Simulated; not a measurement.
# Fitting and testing ρ(T) of CaSn (Cmcm)

Wanted: a compact model of ρ(T) for CaSn (Cmcm) and a check of it.

The resistivities were computed with an electronic-structure code (DFT PBEsol, scalar-relativistic, plane waves, PAW; PAW set soft_1) from the linearised Boltzmann equation with harmonic phonons, on q 3×3×3, k 12×12×12, scattering 16×16×16; the fit below is done by hand on them.

## 1. Computed resistivities

Symmetry: Cmcm, No. 63, orthorhombic system. Conventional cell: a = 4.727 Å, b = 11.442 Å, c = 4.340 Å, α = 90.00°, β = 90.00°, γ = 90.00°. Around Ca on site c lie 7 Sn at 3.21 to 3.45 Å. Around Sn on site c lie 2 Sn at 2.91 Å and 7 Ca at 3.21 to 3.45 Å.

This is the relaxed cell of the run, from steps not shown here.

The mean resistivity of the three axes from 50 to 800 K, with one row held back; the colder rows stay outside the fit and test it at the end:

| T (K) | ρ (μΩ cm) |
| --- | --- |
| 50 | 3.987 |
| 80 | 9.514 |
| 100 | ? |
| 150 | 22.08 |
| 200 | 30.10 |
| 273 | 40.96 |
| 300 | 44.80 |
| 400 | 58.46 |
| 500 | 71.51 |
| 600 | 84.16 |
| 800 | 108.9 |

## 2. Model and fit

Bloch and Grüneisen's form is ρ(T) = A (T/Θ)⁵ J₅(Θ/T), with J₅(z) the integral of x⁵/((eˣ − 1)(1 − e⁻ˣ)) from 0 to z. It goes as T⁵ far below Θ and as A T/(4Θ) far above. For a trial Θ the best A is the geometric mean of ρ/[(T/Θ)⁵ J₅] over the rows, and the scatter of that ratio measures the fit:

| Θ (K) | A (μΩ cm) | scatter (%) |
| --- | --- | --- |
| 104 | 57.99 | 12.0 |
| 138 | 79.14 | 7.6 |
| 154 | 89.70 | 5.7 |
| 172 | 102.1 | 4.6 |
| 190 | 115.1 | 5.7 |
| 216 | 135.2 | 9.9 |
| 258 | 171.0 | 18.7 |

The scatter is least at Θ = 172 K, with A = 102.1 μΩ cm (4.6 % r.m.s.).

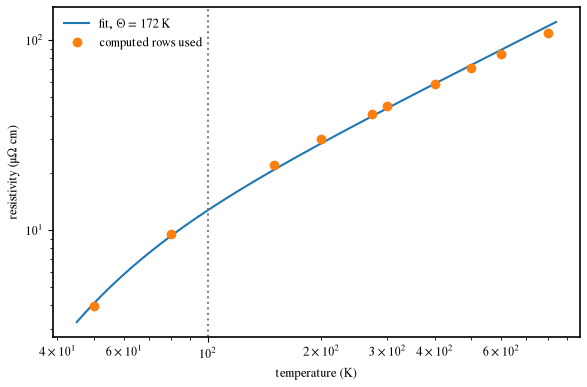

The fit through the rows used; the dotted line marks the temperature held back.

## 3. Prediction and check

At T = 100 K, Θ/T = 1.720, J₅ = 1.865 and (T/Θ)⁵ = 0.06643, so the fit gives 12.65 μΩ cm. The computed value is 13.28 μΩ cm: the fit is off by -4.73 %. Outside its range, at 20 K, it gives 0.233 against 0.294 μΩ cm computed, 0.79 times that; at that temperature the run's own test moves by 14 % between meshes in the component that moves most. Among the rows used, the largest miss is +8.8 %, at 800 K.

## 4. What the two numbers mean

Θ = 172 K is 1.32 times ħω_log/k_B (130 K) and 0.65 of the highest phonon frequency (266 K). The high-temperature slope of the fit, A/(4Θ), is 0.148 μΩ cm/K. The same slope from the run's transport coupling and plasma energy, 2π k_B λ_tr/(ħ ε₀ ω_p²) with λ_tr = 0.385, 0.387, 0.385 (xx, yy, zz) and ħω_p = 3.18, 2.51, 3.51 (xx, yy, zz) eV, is 0.175 μΩ cm/K in the mean of the axes, +18.1 % from it. For comparison, the computed rows rise by 0.123 μΩ cm/K between the two hottest.

## 5. Results

```yaml
theta: 172 K
a: 102.1 μΩ cm
scatter_of_the_fit: 4.6 %
held_back_row_at_100_k_fit_against_computed: 12.65 against 13.28 μΩ cm
```

In words: Two numbers, Θ = 172 K and A = 102 μΩ cm, hold the computed ρ(T) from 50 to 800 K within 4.58 % r.m.s. and predict the held-back row within 4.73 %. At 20 K, outside the rows fitted, it gives 0.79 times the computed value. The misses are not random: the largest is +8.8 %, at 800 K. By the run's own test the resistivity at 300 K moves by 2 % between its two finest scattering meshes, in the component that moves most. The mean hides an anisotropy: at 300 K the components are 39.0, 63.7, 31.7 (xx, yy, zz) μΩ cm. The relaxed volume lies -3.6 % from the database entry, whose temperature is not recorded here; volume shifts the phonons and ρ. The fit describes the calculation: impurities, thermal expansion, changes of phase and anharmonicity are in neither.

The run (DFPT phonons and electron-phonon coupling, PBEsol, CaSn, 4 atoms, k-mesh 12×12×12, cutoff 420 eV, q-mesh 3×3×3, dense mesh 16×16×16) took 2.3 min on 1 × NVIDIA GB200 (shared by up to 2 runs) with 16 threads of Arm Neoverse V2, shared host.

[Logs are printed without paths, hosts, clocks, repeated set-up lines and the standing remarks that a program may print on its own settings, such as how far it seeks lower states.]

[Hosts, paths, dates, database ids (printed as entryN), source tags and the programs' standing remarks are cut or masked in the printed files.]
